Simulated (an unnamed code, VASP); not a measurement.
## Te2Pt (Moncheite) in two plane-wave programs

One calculation is typed for both programs; each brings its own data sets and cutoff. How far apart do they land? The cell comes out of the VASP series on this material, whose earlier steps may have relaxed, scaled or displaced it; both programs get it as it stands.

Calculated with the unnamed code; plane waves, with VASP 6.6.1 beside it; zone-centre phonons at LDA.

### Step 1. The structure

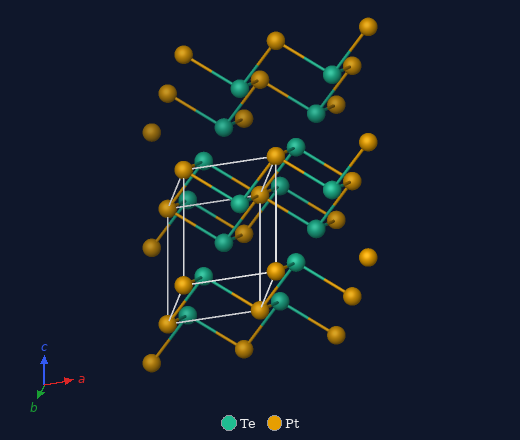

The starting structure, seen from a free direction (tellurium teal, platinum orange). 2×2×2 cells are drawn. Bonds to atoms that aren't drawn are left out. Some periodic images of atoms are drawn too.

### Step 2. VASP: zone-centre phonons, LDA

Second derivatives magnify differences that forces hide, and they need a tight electronic threshold.

Lines of VASP's logs that name or quote its potential files are left out.

Input file INCAR:

```
SYSTEM = Te2Pt
PREC = Accurate
ENCUT = 400
EDIFF = 1E-08
NELM = 100
ISMEAR = 1
SIGMA = 0.2
LREAL = .FALSE.
ALGO = Normal
GGA = CA
NBANDS = 17
LASPH = .TRUE.
LORBIT = 11
LWAVE = .FALSE.
LCHARG = .FALSE.
KPAR = 2
IBRION = 8
ISIF = 2
```

Input file POSCAR:

```
Te2Pt
1.0
    4.0172852372      0.0000000000      0.0000000000
   -2.0086426186      3.4790710697      0.0000000000
    0.0000000000      0.0000000000      5.1216661010
Te Pt
2 1
Direct
    0.3333333333      0.6666666667      0.2623624959
    0.6666666667      0.3333333333      0.7376375041
    0.0000000000      0.0000000000      0.0000000000
```

Input file KPOINTS:

```
Automatic mesh
0
Gamma
11 11 8
0 0 0
```

PAW data sets: Te and Pt (LDA family, release 64).

The run is started by

```sh
> mpirun -np 2 vasp_std
```

Numbers of over 12 decimals in the logs are rounded to 6 here.

What it wrote:

```text
[banner, memory and clock lines left out]
running    2 mpi-ranks, on    1 nodes
 distrk:  each k-point on    1 cores,    2 groups
 distr:  one band on    1 cores,    1 groups

 POSCAR found type information on POSCAR TePt
 POSCAR found :  2 types and       3 ions
 LDA part: xc-table for (Slater(with rela. corr.)+CA(PZ))
 , standard interpolation
 POSCAR, INCAR and KPOINTS ok, starting setup
 FFT: planning ... GRIDC
 FFT: planning ... GRID_SOFT
 FFT: planning ... GRID
 WAVECAR not read
 entering main loop
       N       E                     dE             d eps       ncg     rms          rms(c)
DAV:   1     0.877657331331E+02    0.87766E+02   -0.80292E+03  3812   0.884E+02
DAV:   2    -0.130578251425E+02   -0.10082E+03   -0.98158E+02  4705   0.182E+02
DAV:   3    -0.167936853465E+02   -0.37359E+01   -0.36986E+01  4538   0.363E+01
DAV:   4    -0.168441280101E+02   -0.50443E-01   -0.50425E-01  4998   0.452E+00
DAV:   5    -0.168450110670E+02   -0.88306E-03   -0.88304E-03  4757   0.510E-01    0.138E+01
DAV:   6    -0.165307747660E+02    0.31424E+00   -0.21768E+00  3894   0.125E+01    0.887E+00
DAV:   7    -0.164224181380E+02    0.10836E+00   -0.55586E-01  3848   0.715E+00    0.384E+00
DAV:   8    -0.163865874759E+02    0.35831E-01   -0.84161E-02  4041   0.240E+00    0.948E-01
DAV:   9    -0.163853342137E+02    0.12533E-02   -0.73508E-03  4287   0.660E-01    0.475E-01
DAV:  10    -0.163852176033E+02    0.11661E-03   -0.10433E-03  4244   0.217E-01    0.843E-02
DAV:  11    -0.163851946462E+02    0.22957E-04   -0.14464E-04  4140   0.816E-02    0.356E-02
DAV:  12    -0.163851953465E+02   -0.70022E-06   -0.90082E-06  4701   0.193E-02    0.274E-02
DAV:  13    -0.163851949345E+02    0.41195E-06   -0.12582E-06  4130   0.728E-03    0.720E-03
DAV:  14    -0.163851945527E+02    0.38185E-06   -0.13943E-06  4019   0.968E-03    0.182E-03
DAV:  15    -0.163851945539E+02   -0.12708E-08   -0.69494E-08  4249   0.162E-03
   1 F= -.16385195E+02 E0= -.16384207E+02  d E =-.296146E-02
 Linear response reoptimize wavefunctions to high precision
DAV:   1    -0.163851945530E+02    0.97111E-09   -0.57388E-09  3949   0.657E-04
DAV:   2    -0.163851945530E+02   -0.34561E-10   -0.18283E-10  2016   0.927E-05
 Linear response DOF=           4
 Linear response progress:
  Degree of freedom:   1/  4
       N       E                     dE             d eps       ncg     rms          rms(c)
RMM:   1    -0.446242203793E-01   -0.44624E-01    0.33277E-02 41339   0.110E+00
RMM:   2    -0.436434294654E-01    0.98079E-03   -0.15237E-03 25725   0.225E-01    0.932E-02
RMM:   3    -0.435155238187E-01    0.12791E-03   -0.63381E-05 27194   0.492E-02    0.608E-02
RMM:   4    -0.433982800405E-01    0.11724E-03   -0.24012E-05 28198   0.263E-02    0.860E-03
RMM:   5    -0.433958019380E-01    0.24781E-05   -0.68003E-07 28536   0.556E-03    0.480E-03
RMM:   6    -0.433955924557E-01    0.20948E-06   -0.73381E-08 28876   0.181E-03    0.183E-03
RMM:   7    -0.433957850918E-01   -0.19264E-06   -0.59914E-09 29171   0.502E-04    0.687E-04
RMM:   8    -0.433955317294E-01    0.25336E-06    0.19971E-07 29501   0.163E-04    0.137E-04
RMM:   9    -0.433953962073E-01    0.13552E-06    0.90387E-08 29505   0.711E-05    0.291E-05
RMM:  10    -0.433953865593E-01    0.96480E-08    0.10499E-08 29689   0.454E-05    0.126E-05
 first order change of Fermi-energy  -0.65121E-05
 force on displaced ion       1 direction 1 :  -5.823   0.000  -0.000
 Linear response progress:
  Degree of freedom:   2/  4
       N       E                     dE             d eps       ncg     rms          rms(c)
RMM:   1    -0.562971457387E-01   -0.56297E-01    0.33030E-02  9062   0.110E+00
RMM:   2    -0.543298681557E-01    0.19673E-02   -0.16887E-03  5816   0.234E-01    0.142E-01
RMM:   3    -0.541620791380E-01    0.16779E-03   -0.14054E-04  6210   0.667E-02    0.986E-02
RMM:   4    -0.540485687537E-01    0.11351E-03   -0.58147E-05  6241   0.432E-02    0.493E-02
RMM:   5    -0.539905823064E-01    0.57986E-04   -0.16932E-05  6302   0.235E-02    0.108E-02
RMM:   6    -0.539974211569E-01   -0.68389E-05   -0.69171E-07  6373   0.503E-03    0.561E-03
RMM:   7    -0.539977514145E-01   -0.33026E-06   -0.16881E-07  6457   0.181E-03    0.132E-03
RMM:   8    -0.539969538671E-01    0.79755E-06   -0.10342E-07  6484   0.812E-04    0.463E-04
RMM:   9    -0.539966866852E-01    0.26718E-06   -0.71070E-08  6657   0.124E-04    0.954E-05
RMM:  10    -0.539966986375E-01   -0.11952E-07   -0.37276E-08  6697   0.731E-05    0.592E-05
RMM:  11    -0.539966695595E-01    0.29078E-07   -0.88154E-08  6779   0.449E-05    0.132E-05
RMM:  12    -0.539966744567E-01   -0.48971E-08   -0.46240E-08  6806   0.365E-05    0.680E-06
 first order change of Fermi-energy  -0.75354E+00
 force on displaced ion       1 direction 3 :  -0.000   0.000  -8.387
 Linear response progress:
  Degree of freedom:   3/  4
       N       E                     dE             d eps       ncg     rms          rms(c)
RMM:   1    -0.260416383370E+00   -0.26042E+00   -0.26760E-01 15549   0.327E+00
RMM:   2    -0.254350402539E+00    0.60660E-02   -0.64007E-03 13783   0.472E-01    0.166E-01
RMM:   3    -0.254358091980E+00   -0.76894E-05   -0.26012E-04 14895   0.103E-01    0.101E-01
RMM:   4    -0.254826458628E+00   -0.46837E-03   -0.36014E-04 15490   0.104E-01    0.147E-02
RMM:   5    -0.254816801767E+00    0.96569E-05   -0.20701E-05 15261   0.278E-02    0.747E-03
RMM:   6    -0.254842908007E+00   -0.26106E-04   -0.57320E-07 15781   0.482E-03    0.171E-03
RMM:   7    -0.254823175954E+00    0.19732E-04   -0.14552E-07 15695   0.180E-03    0.764E-04
RMM:   8    -0.254818834696E+00    0.43413E-05   -0.20808E-07 15635   0.111E-03    0.151E-04
RMM:   9    -0.254817760612E+00    0.10741E-05   -0.55574E-08 16495   0.436E-04    0.946E-05
RMM:  10    -0.254817830276E+00   -0.69664E-07    0.15237E-08 15916   0.210E-04    0.228E-05
RMM:  11    -0.254817832771E+00   -0.24951E-08   -0.24289E-08 16548   0.840E-05    0.110E-05
 first order change of Fermi-energy   0.46565E-04
 force on displaced ion       3 direction 1 : -12.276   0.000   0.000
 Linear response progress:
  Degree of freedom:   4/  4
       N       E                     dE             d eps       ncg     rms          rms(c)
RMM:   1    -0.271119448418E+00   -0.27112E+00   -0.26934E-01  6440   0.327E+00
RMM:   2    -0.264878568855E+00    0.62409E-02   -0.62069E-03  5625   0.487E-01    0.184E-01
RMM:   3    -0.264770747756E+00    0.10782E-03   -0.38286E-04  6105   0.120E-01    0.105E-01
RMM:   4    -0.265113063851E+00   -0.34232E-03   -0.40489E-04  6282   0.105E-01    0.226E-02
RMM:   5    -0.265169380251E+00   -0.56316E-04   -0.22353E-05  6168   0.272E-02    0.743E-03
RMM:   6    -0.265173033223E+00   -0.36530E-05   -0.33020E-07  6447   0.363E-03    0.240E-03
RMM:   7    -0.265155685726E+00    0.17347E-04   -0.63446E-08  6425   0.146E-03    0.821E-04
RMM:   8    -0.265147033573E+00    0.86522E-05   -0.30494E-08  6513   0.606E-04    0.188E-04
RMM:   9    -0.265146171758E+00    0.86181E-06   -0.38408E-09  6556   0.230E-04    0.614E-05
RMM:  10    -0.265145935507E+00    0.23625E-06   -0.30689E-09  6613   0.943E-05    0.146E-05
RMM:  11    -0.265145899817E+00    0.35690E-07   -0.27995E-08  6821   0.632E-05    0.707E-06
RMM:  12    -0.265145938048E+00   -0.38232E-07   -0.14050E-08  6760   0.540E-05    0.144E-06
RMM:  13    -0.265145931987E+00    0.60615E-08   -0.10172E-08  6681   0.516E-05    0.811E-07
 first order change of Fermi-energy  -0.32778E-03
 force on displaced ion       3 direction 3 :   0.000   0.000 -10.978
 Linear response finished
```

From OUTCAR (step 2):

```text
ion  position               nearest neighbor table
   1  0.333  0.667  0.262-   3 2.68   3 2.68   3 2.68   2 3.36   2 3.36   2 3.36   2 3.55   2 3.55
                             2 3.55
   2  0.667  0.333  0.738-   3 2.68   3 2.68   3 2.68   1 3.36   1 3.36   1 3.36   1 3.55   1 3.55
                             1 3.55
   3  0.000  0.000  0.000-   1 2.68   2 2.68   2 2.68   1 2.68   2 2.68   1 2.68

  LATTYP: Found a hexagonal cell.
 ALAT       =     4.0172852372
 C/A-ratio  =     1.2749072567

 Subroutine GETGRP returns: Found 12 space group operations
 (whereof 12 operations were pure point group operations)

The static configuration has the point symmetry D_3d.

 Found    110 irreducible k-points:

   k-points           NKPTS =    110   k-points in BZ     NKDIM =    110   number of bands    NBANDS=     17

   dimension x,y,z NGX =    28 NGY =   28 NGZ =   36
   dimension x,y,z NGXF=    56 NGYF=   56 NGZF=   72

   ENCUT  =  400.0 eV  29.40 Ry    5.42 a.u.   6.55  6.55  8.35*2*pi/ulx,y,z

   NELECT =      22.0000    total number of electrons

 k-points in reciprocal lattice and weights: Automatic mesh
   0.00000000  0.00000000  0.00000000       0.001
   0.09090909 -0.00000000  0.00000000       0.006
   0.18181818  0.00000000  0.00000000       0.006
   0.27272727 -0.00000000  0.00000000       0.006
   0.36363636  0.00000000  0.00000000       0.006
   0.45454545 -0.00000000  0.00000000       0.006
   0.09090909  0.09090909  0.00000000       0.006
   0.18181818  0.09090909  0.00000000       0.012
   0.27272727  0.09090909  0.00000000       0.012
[...]
0.27272727  0.27272727  0.50000000       0.006
   0.36363636  0.27272727  0.50000000       0.006

 average (electrostatic) potential at core
       1 -87.0398       2 -87.0398       3 -65.9410

  Total        0.0652626      0.0652626     -0.1653905      0.0000000      0.0000000     -0.0000000
  in kB        1.4607223      1.4607223     -3.7018082      0.0000000      0.0000000     -0.0000000
  external PRESSURE =      -0.2601212 kB  Pullay stress =       0.0000000 kB

  energy-cutoff  :      400.00
  volume of cell :       71.58
      direct lattice vectors                 reciprocal lattice vectors
     4.017285237  0.000000000  0.000000000     0.248924321  0.143716524  0.000000000
    -2.008642619  3.479071070  0.000000000     0.000000000  0.287433047  0.000000000
     0.000000000  0.000000000  5.121666101     0.000000000  0.000000000  0.195248964

 POSITION                                       TOTAL-FORCE (eV/Angst)
 -----------------------------------------------------------------------------------
     -0.00000      2.31938      1.34373        -0.000000      0.000000      0.036096
      2.00864      1.15969      3.77793         0.000000     -0.000000     -0.036096
      0.00000      0.00000      0.00000        -0.000000      0.000000      0.000000
 -----------------------------------------------------------------------------------
    total drift:                                0.000000     -0.000000     -0.000000

 Eigenvectors and eigenvalues of the dynamical matrix
 ----------------------------------------------------

   1 f  =    5.209261 THz    32.730750 2PiTHz  173.762234 cm-1    21.543762 meV
             X         Y         Z           dx          dy          dz
     -0.000000  2.319381  1.343733     0.000006    0.465428   -0.000000
      2.008643  1.159690  3.777933     0.000006    0.465428    0.000000
      0.000000  0.000000  0.000000    -0.000009   -0.752830    0.000000

   2 f  =    5.209261 THz    32.730750 2PiTHz  173.762234 cm-1    21.543762 meV
             X         Y         Z           dx          dy          dz
     -0.000000  2.319381  1.343733     0.465428   -0.000006   -0.000000
      2.008643  1.159690  3.777933     0.465428   -0.000006    0.000000
      0.000000  0.000000  0.000000    -0.752830    0.000009    0.000000

   3 f  =    4.927197 THz    30.958489 2PiTHz  164.353587 cm-1    20.377239 meV
             X         Y         Z           dx          dy          dz
     -0.000000  2.319381  1.343733     0.000000   -0.000000   -0.465564
      2.008643  1.159690  3.777933    -0.000000   -0.000000   -0.465564
      0.000000  0.000000  0.000000     0.000000    0.000000    0.752662

   4 f  =    4.647954 THz    29.203954 2PiTHz  155.039042 cm-1    19.222383 meV
             X         Y         Z           dx          dy          dz
     -0.000000  2.319381  1.343733    -0.000000   -0.000000   -0.707107
      2.008643  1.159690  3.777933    -0.000000   -0.000000    0.707107
      0.000000  0.000000  0.000000     0.000000    0.000000    0.000000

   5 f  =    3.247948 THz    20.407459 2PiTHz  108.339881 cm-1    13.432427 meV
             X         Y         Z           dx          dy          dz
     -0.000000  2.319381  1.343733    -0.000000   -0.707107   -0.000000
      2.008643  1.159690  3.777933     0.000000    0.707107    0.000000
      0.000000  0.000000  0.000000    -0.000000   -0.000000    0.000000

   6 f  =    3.247948 THz    20.407459 2PiTHz  108.339881 cm-1    13.432427 meV
             X         Y         Z           dx          dy          dz
     -0.000000  2.319381  1.343733     0.707107   -0.000000    0.000000
      2.008643  1.159690  3.777933    -0.707107    0.000000   -0.000000
      0.000000  0.000000  0.000000     0.000000   -0.000000    0.000000

   7 f/i=    0.000026 THz     0.000162 2PiTHz    0.000860 cm-1     0.000107 meV
             X         Y         Z           dx          dy          dz
     -0.000000  2.319381  1.343733     0.072815   -0.527328    0.000000
      2.008643  1.159690  3.777933     0.072815   -0.527328    0.000000
      0.000000  0.000000  0.000000     0.090034   -0.652028    0.000000

   8 f/i=    0.000026 THz     0.000162 2PiTHz    0.000860 cm-1     0.000107 meV
             X         Y         Z           dx          dy          dz
     -0.000000  2.319381  1.343733     0.527328    0.072815   -0.000000
      2.008643  1.159690  3.777933     0.527328    0.072815    0.000000
      0.000000  0.000000  0.000000     0.652028    0.090034    0.000000

   9 f/i=    0.001284 THz     0.008067 2PiTHz    0.042825 cm-1     0.005310 meV
             X         Y         Z           dx          dy          dz
     -0.000000  2.319381  1.343733     0.000000    0.000000    0.532212
      2.008643  1.159690  3.777933     0.000000    0.000000    0.532212
      0.000000  0.000000  0.000000    -0.000000    0.000000    0.658407

 ELASTIC MODULI CONTR FROM IONIC RELAXATION (kBar)
 Direction    XX          YY          ZZ          XY          YZ          ZX
 --------------------------------------------------------------------------------
 XX        -434.6609   -272.2611   -402.8131     -0.0000    170.3309      0.0000
 YY        -272.2611   -434.6609   -402.8131     -0.0000   -170.3309      0.0000
 ZZ        -402.8131   -402.8131   -459.0560     -0.0000     -0.0000      0.0000
 XY          -0.0000     -0.0000     -0.0000    -81.1999     -0.0000    141.2464
 YZ         170.3309   -170.3309     -0.0000     -0.0000   -357.2987      0.0000
 ZX           0.0000      0.0000      0.0000    141.2464      0.0000   -245.6967
 --------------------------------------------------------------------------------
```

(Part 1 of 2 ends here.)

[Lines on the potential files, build, host, timing and source positions are cut from VASP's logs without a mark.]

[Logs are printed without paths, hosts, clocks, repeated set-up lines and the standing remarks that a program may print on its own settings, such as how far it seeks lower states.]

[Hosts, paths, dates, database ids (printed as entryN), source tags and the programs' standing remarks are cut or masked in the printed files.]
